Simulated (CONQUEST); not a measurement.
# Run report: Cu, single-point calculation

The run: single-point calculation of Cu (2 atoms in the cell). Method and program: Kohn-Sham DFT of a periodic cell, BP86, PseudoDojo NC LDA, no spin polarisation (CONQUEST 1.3).

The structure derives from an entry of the Crystallography Open Database. It belongs to a series of runs on one base structure; here: atoms of the box moved at random by about 0.05 A.

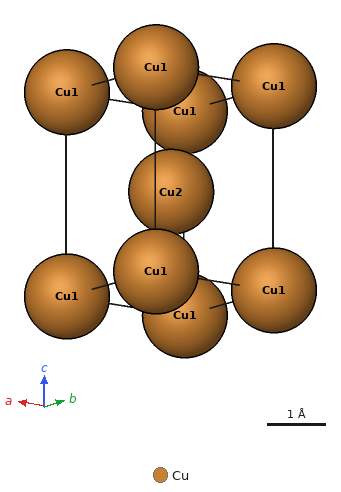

*The structure as given in the input (spheres-only view of the cell of the calculation, seen at an oblique angle; atoms are numbered from 1 in the order of the input).*

Input file
```
IO.Title Cu
IO.Coordinates coords.dat
IO.FractionalAtomicCoords F
IO.Iprint 2
IO.Iprint_init 1
General.NumberOfSpecies 1
General.PseudopotentialType hamann
General.FunctionalType -106132
General.DifferentFunctional T
AtomMove.TypeOfRun static
AtomMove.FullStress T
Grid.GridCutoff 120
DM.SolutionMethod diagon
Diag.MPMesh T
Diag.GammaCentred T
Diag.MPMeshX 8
Diag.MPMeshY 8
Diag.MPMeshZ 5
Diag.kT 0.00099223
minE.SCTolerance 1e-6
SC.MaxIters 100
IO.AtomChargeOutput T
IO.DumpChargeDensity T
IO.DumpTotPot T
%block ChemicalSpeciesLabel
1 63.550 Cu
%endblock
```

Run on 1 thread of Intel Xeon @ 2.50GHz (Skylake/Cascade Lake), 12 GiB of memory available, shared host.

Launched with:
```bash
Conquest
```

Log
```
Simulation cell dimensions:     4.8305 a0 x     4.8305 a0 x     6.8314 a0

      Atomic coordinates (a0)
         Atom         X         Y         Z  Species
            1    4.7990    0.0121    0.0073        1
            2    2.3879    2.4721    3.3998        1

         Monkhorst-Pack mesh:   8 x   8 x   5 gamma-centred
        This calculation includes non-local pseudopotentials,
         with a maximum core radius of      7.03180871

    Job title: Cu
    Job to be run: static calculation

    Ground state search:
      Support functions represented with PAO basis
      1:1 PAO to SF mapping
      Non-spin-polarised electrons
      Solving for the K matrix using diagonalisation
      Using Fermi-Dirac smearing

    Integration grid size:     24 x   24 x   36

    Integration grid spacing:  0.201 a0 x 0.201 a0 x 0.190 a0

    Number of species:  1
    --------------------------------------------------------
    |   #  mass (au)  Charge (e)  SF Rad (a0)  NSF  Label  |
    --------------------------------------------------------
    |   1     63.550      19.000        7.246   16  Cu     |
    --------------------------------------------------------
          SCF tolerance:                 0.00000100
          SCF iterations:               100

    LibXC version:  6. 2. 2
    Using the GGA functional Becke 88
    Using the GGA functional Perdew 86

           radial cut-off to be used is taken to be max PAO cut-off radius for this species:    7.031809

           greatest ang. mom. for making density from PAOs:  2
    Minimum blocs/proc is      324. Maximum blocs/proc is      324
    set_atom_dens: In set_atomic_density, electrons :      38.000000000000
 matrix_size & matrix_size_padH =           32          32

    Screened ion int: energy:    -327.477225446234 Ha

    new_SC_potl: Starting.  Tolerance:  0.10000E-05

    PulayMixSC: Starting Pulay mixing, A_up =  0.500 A_dn =  0.500
    PulayMixSC: Spin non-polarised calculation.
          Harris-Foulkes Energy            :      -379.750175963835090 Ha
          GroundState Energy (E-(1/2)TS)   :      -379.750195667390074 Ha
          Free Energy (E-TS)               :      -379.750215370945114 Ha
          DFT Total Energy                 :      -379.650318037402826 Ha
          Total number of electrons        :        37.999999999999801
    PulayMixSC: Pulay iteration     1 residual:              0.48623E-02
          Harris-Foulkes Energy            :      -379.716219267643964 Ha
          GroundState Energy (E-(1/2)TS)   :      -379.716235948984490 Ha
          Free Energy (E-TS)               :      -379.716252630325016 Ha
          DFT Total Energy                 :      -379.708272833406511 Ha
          Total number of electrons        :        38.000002793185175
    PulayMixSC: Pulay iteration     2 residual:              0.14623E-02
          Harris-Foulkes Energy            :      -379.712913351993507 Ha
          GroundState Energy (E-(1/2)TS)   :      -379.712929866943682 Ha
          Free Energy (E-TS)               :      -379.712946381893858 Ha
          DFT Total Energy                 :      -379.712872336187274 Ha
          Total number of electrons        :        38.000004834494781
    PulayMixSC: Pulay iteration     3 residual:              0.21212E-03
          Harris-Foulkes Energy            :      -379.712902158017584 Ha
          GroundState Energy (E-(1/2)TS)   :      -379.712918666650978 Ha
          Free Energy (E-TS)               :      -379.712935175284372 Ha
          DFT Total Energy                 :      -379.712882740278474 Ha
          Total number of electrons        :        38.000005536200334
    PulayMixSC: Pulay iteration     4 residual:              0.67170E-04
          Harris-Foulkes Energy            :      -379.712894474561494 Ha
          GroundState Energy (E-(1/2)TS)   :      -379.712910988227293 Ha
          Free Energy (E-TS)               :      -379.712927501893091 Ha
          DFT Total Energy                 :      -379.712894084032200 Ha
          Total number of electrons        :        38.000006387096150
    PulayMixSC: Pulay iteration     5 residual:              0.98809E-05
          Harris-Foulkes Energy            :      -379.712894122429532 Ha
          GroundState Energy (E-(1/2)TS)   :      -379.712910635293554 Ha
          Free Energy (E-TS)               :      -379.712927148157576 Ha
          DFT Total Energy                 :      -379.712894095592844 Ha
          Total number of electrons        :        38.000006789711200
    PulayMixSC: Pulay iteration     6 residual:              0.24241E-05
          Harris-Foulkes Energy            :      -379.712894300739208 Ha
          GroundState Energy (E-(1/2)TS)   :      -379.712910813573899 Ha
          Free Energy (E-TS)               :      -379.712927326408533 Ha
          DFT Total Energy                 :      -379.712894296721743 Ha
          Total number of electrons        :        38.000006485236746
    PulayMixSC: Pulay iteration     7 residual:              0.96495E-06
    PulayMixSC: Reached SCF tolerance of  0.96495E-06 after      7 iterations
      | Number of electrons      =        38.000006
      |* band energy as 2Tr[K.H] =       -56.480979631529131 Ha
      |  screened ion-ion energy =      -327.477225446233660 Ha
      |  Ha correction           =         2.809276432320958 Ha
      |  XC correction           =         1.436014928304127 Ha
      | GS Energy as E-(1/2)TS   =      -379.712910813573899 Ha
      | Free Energy as E-TS      =      -379.712927326408533 Ha
      |* Harris-Foulkes energy   =      -379.712894300739208 Ha
      |* DFT total energy        =      -379.712894296721743 Ha
      |  estimated accuracy      =        -0.000000004017465 Ha

    force: Forces on atoms (Ha/a0)
    force:  Atom   X              Y              Z
    force:     1   0.0003268495   0.0016502423  -0.0015784117
    force:     2   0.0000133679  -0.0017291416   0.0015063520

    force: Maximum force :        0.00172914(Ha/a0) on atom         2 in y direction
    force: Force Residual:        0.00230008 Ha/a0
    force: Total stress:         -2.36704765     0.45059361    -0.00967612 GPa
                             0.45059361    -2.39794351     0.04433837
                            -0.00967612     0.04433837     1.13800684
    force: Average pressure:      1.20899478 GPa

    force: Finished force
    get_E_and_F: Change in energy during last step of electronic optimisation: -0.17831E-06

    BIBLIOGRAPHY: Please consider citing the following references in the conquest.bib file

    CONQUEST:         Bowler2002pt, Miyazaki2004, Nakata2020
    Basis:            Bowler2019
    DM:               Bowler:2006xr
    Pseudopotentials: Hamann2013, Bowler2019
    XC references from LibXC:

    Warnings written to file Conquest_warnings; please check
```

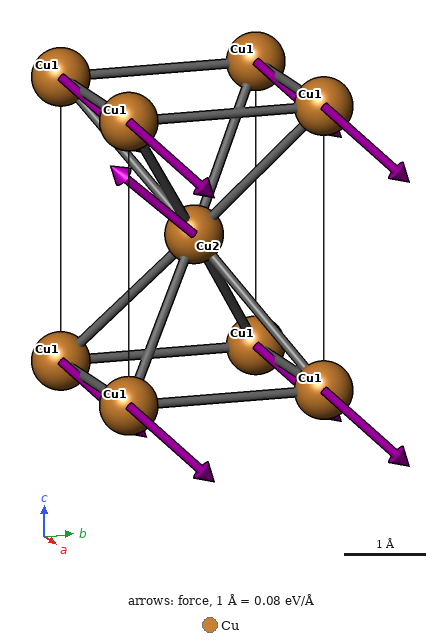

*Forces on the atoms as pink arrows (ball-and-stick view of the cell of the calculation, seen slightly off an axis; atoms are numbered from 1 in the order of the input).*

The largest act on Cu1, Cu2 (0.12 eV/Å). The geometry is not a stationary point of this energy.

Key numbers

| quantity | value |
| --- | --- |
| outcome | converged |
| space group (tolerance 0.01 Å) | P2₁/m (11) |
| electrons treated | 38 |
| free energy | −10332.5151 eV |
| Fermi energy | −4.147 eV |
| gap on the k-point mesh | none (metallic) |
| pressure | 1.21 GPa |
| largest force (length of the vector) | 0.119 eV/Å |
| wall time | 66 s |
| peak memory | 0.31 GiB |

Remarks

Further notes kept with the run: read_and_write: Functional in input file differs to pseudopotential but proceeding: -106132 -1012. Points of doubt noted for this run: potential of other functional; small atomic basis.
